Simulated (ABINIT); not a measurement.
# GeSe (Pnma): a self-consistent loop beyond G0W0, cycle by cycle, part 2 of 2

How far does self-consistency move the gap of GeSe (Pnma)?

ABINIT 10.8.3; PBE and many-body steps on it, plane waves. Known limits of the many-body steps: not at the basis limit; no spin-orbit coupling; coarse k mesh.

So far. Step 4 (G0W0): The gap on the mesh goes from 0.74 eV to 1.06 eV, a correction of +0.32 eV. Step 5 (evGW0, cycle 1): Against G0W0 in ABINIT (1×4×4 mesh, 205 bands, screening to 103.4 eV, Godby-Needs plasmon pole), the gap moves by +0.080 eV. This first cycle still uses the starting levels; it takes the full correction, at all points of the mesh, and its linearised value is 1.057 eV.

The database entry behind the starting cell differs from later determinations by our own check (about 0.3 % short), so it need not match the best structure at ambient conditions.

## (6) evGW0, cycle 2

Level of this step: evGW0 on PBE, plane waves, norm-conserving pseudopotentials (ABINIT).

The corrected levels of the last cycle go back in.

Contents of run.abi:

```
acell 3*1.0 Angstrom
rprim 
  10.790000000000 0.000000000000 0.000000000000
  0.000000000000 3.820000000000 0.000000000000
  0.000000000000 0.000000000000 4.380000000000
ntypat 2
znucl 32 34
natom 8
typat 1 1 1 1 2 2 2 2
xred 
  0.121000000000 0.750000000000 0.894000000000
  0.621000000000 0.750000000000 0.606000000000
  0.379000000000 0.250000000000 0.394000000000
  0.879000000000 0.250000000000 0.106000000000
  0.852000000000 0.750000000000 0.497000000000
  0.352000000000 0.750000000000 0.003000000000
  0.648000000000 0.250000000000 0.997000000000
  0.148000000000 0.250000000000 0.503000000000
pp_dirpath "pseudos"
pseudos "Ge.upf, Se.upf"
ecut 56
ngkpt 1 4 4
nshiftk 1
shiftk 0 0 0
kptopt 1
chksymbreak 0
istwfk *1
occopt 1
irdwfk 1
optdriver 4
nband 205
gwcalctyp 10
ecutsigx 56
symsigma 1
nkptgw 9
kptgw 
  0.0000000000 0.0000000000 0.0000000000
  0.0000000000 0.2500000000 0.0000000000
  0.0000000000 0.5000000000 0.0000000000
  0.0000000000 0.0000000000 0.2500000000
  0.0000000000 0.2500000000 0.2500000000
  0.0000000000 0.5000000000 0.2500000000
  0.0000000000 0.0000000000 0.5000000000
  0.0000000000 0.2500000000 0.5000000000
  0.0000000000 0.5000000000 0.5000000000
bdgw 
  77 100
  77 100
  77 100
  77 100
  77 100
  77 100
  77 100
  77 100
  77 100
ecuteps 3.8
irdscr 1
ppmodel 1
irdqps 1
indata_prefix "in"
outdata_prefix "out"
tmpdata_prefix "tmp"
gwmem 10
```

Run with:

```
> OMP_NUM_THREADS=1 mpirun -n 4 abinit run.abi > log
```

Numbers of over 12 decimals in the logs are rounded to 6 here.

Log:

```text
.Version 10.8.3 of ABINIT. v10.8.2 released Aug 2026.

 Symmetries : space group Pn m a (# 62); Bravais oP (primitive ortho.)
[... echo of the input left out ...]
== DATASET  1 ==================================================================
-   mpi_nproc: 4, omp_nthreads: 1 (-1 if OMP is not activated)

--- !DatasetInfo
iteration_state: {dtset: 1, }
dimensions: {natom: 8, nkpt: 9, mband: 205, nsppol: 1, nspinor: 1, nspden: 1, mpw: 24448, }
cutoff_energies: {ecut:  56.0, pawecutdg:  -1.0, }
[...]
.  kptgw no:  3; Maximum DeltaE = (   0.000   0.000) for band index: 24
[...]
.  kptgw no:  8; Maximum DeltaE = (  -0.070  -0.000) for band index: 23
.  kptgw no:  9; Maximum DeltaE = (  -0.078  -0.000) for band index: 24

== END DATASET(S) ==============================================================
================================================================================

 -outvars: echo values of variables after computation  --------
           etotal      0.0000000000E+00
            nband         205
             nkpt           9
          spgroup          62
 [... the other variables as echoed above ...]

 Calculation completed.
```

Elapsed: 15 min, on 4 MPI ranks of AMD EPYC 9R45, shared host; peak memory 2.8 GiB.

This step gave:

| Quantity | Value |
| --- | --- |
| quasiparticle gap on the mesh | 1.097 eV |
| gap of the density functional on the mesh | 0.7380 eV |
| k of the valence top | 0, 0, 0 |
| k of the conduction bottom | 0, 0, 0 |
| least direct quasiparticle gap on the computed points | 1.097 eV |

Against the cycle before, the gap moves by −0.040 eV.

## (7) evGW0, cycle 3

run.abi is that of step 6.

Log:

```text
.Version 10.8.3 of ABINIT. v10.8.2 released Aug 2026.

 Symmetries : space group Pn m a (# 62); Bravais oP (primitive ortho.)
[... echo of the input left out ...]
== DATASET  1 ==================================================================
-   mpi_nproc: 4, omp_nthreads: 1 (-1 if OMP is not activated)

--- !DatasetInfo
iteration_state: {dtset: 1, }
dimensions: {natom: 8, nkpt: 9, mband: 205, nsppol: 1, nspinor: 1, nspden: 1, mpw: 24448, }
cutoff_energies: {ecut:  56.0, pawecutdg:  -1.0, }
[...]
.  kptgw no:  3; Maximum DeltaE = (   0.000   0.000) for band index:  2
[...]
.  kptgw no:  8; Maximum DeltaE = (   0.009  -0.000) for band index: 23
.  kptgw no:  9; Maximum DeltaE = (   0.011  -0.000) for band index: 23

== END DATASET(S) ==============================================================
================================================================================

 -outvars: echo values of variables after computation  --------
           etotal      0.0000000000E+00
            nband         205
             nkpt           9
          spgroup          62
 [... the other variables as echoed above ...]

 Calculation completed.
```

It took 14 min on 4 MPI ranks; peak memory 2.8 GiB; 58 min of CPU time.

Numbers from this step:

```
quasiparticle gap on the mesh                         : 1.100 eV
gap of the density functional on the mesh             : 0.7380 eV
k of the valence top                                  : 0, 0, 0
k of the conduction bottom                            : 0, 0, 0
least direct quasiparticle gap on the computed points : 1.100 eV
```

Against the cycle before, the gap moves by +0.003 eV.

## (8) The runs together

Times are wall times on 4 MPI ranks of AMD EPYC 9R45, shared host, good to a factor of about two. A run's time includes the screening step that it read.

```
           run   mesh  bands  screening cutoff (eV)  DFT gap (eV)  gap on the mesh (eV)  direct (eV)  ε∞ used    time
          G0W0  1×4×4    205                  103.4         0.738                 1.057        1.057    14.06  12 min
evGW0, cycle 1  1×4×4    205                  103.4         0.738                 1.137        1.137    14.06  26 min
evGW0, cycle 2  1×4×4    205                  103.4         0.738                 1.097        1.097    14.06  26 min
evGW0, cycle 3  1×4×4    205                  103.4         0.738                 1.100        1.100    14.06  26 min
```

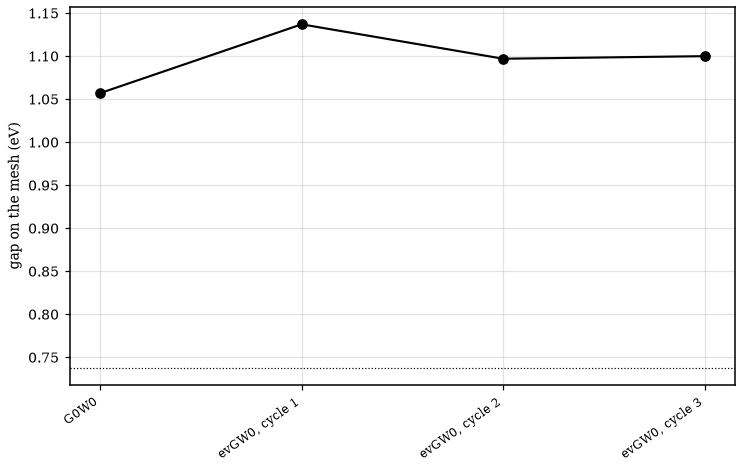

The gap through the cycles; the dotted line is the starting gap.

## (9) What came out

```json
{"G0W0": "1.057 eV", "evGW0, cycle 1": "1.137 eV", "evGW0, cycle 2": "1.097 eV", "evGW0, cycle 3": "1.100 eV", "known limits": "not at the basis limit; no spin-orbit coupling; coarse k mesh"}
```

**Reading.** Only the bands that the input lists are updated; the others, empty or deep, keep the functional's energies or take a rigid shift. evGW0 ends at 1.10 eV, +0.04 eV from G0W0, after 3 cycles that took 44 min beside the first screening; the last moved the gap by 0.003 eV. The first cycle of evGW0 takes the full correction, without the factor Z, so it overshoots the one-shot value. Bands and cutoff are finite, so the gap is not at the basis limit. The miss can reach some tenths of an eV and take either sign; the mesh is an error of its own. A denser mesh or path gives a starting gap of 0.64 eV: the GW mesh misses a band edge, so its gaps are not the fundamental one. The 1×4×4 mesh is coarse for this cell, which bears on the long-range parts of exchange and screening. The many-body steps are scalar-relativistic: spin-orbit coupling is not in them.

[Paths, hosts, dates, memory and timing lines, banners, echoed tables and standing remarks are left out of the program output.]

[Logs are printed without paths, hosts, clocks, repeated set-up lines and the standing remarks that a program may print on its own settings, such as how far it seeks lower states.]

[Runs of the session that timed out or met a known fault of the program may be left out.]

[Hosts, paths, dates, database ids (printed as entryN), source tags and the programs' standing remarks are cut or masked in the printed files.]

[G0W0 gaps are taken among the corrected bands and points alone; a level outside them can change the order at an edge.]

[Where the unnamed code stands beside ABINIT at settings called matched, ABINIT's density can come from a denser mesh and the files from another edition; pairs whose starting gaps differed by over 0.03 eV were left out, so agreement reads better than it is.]
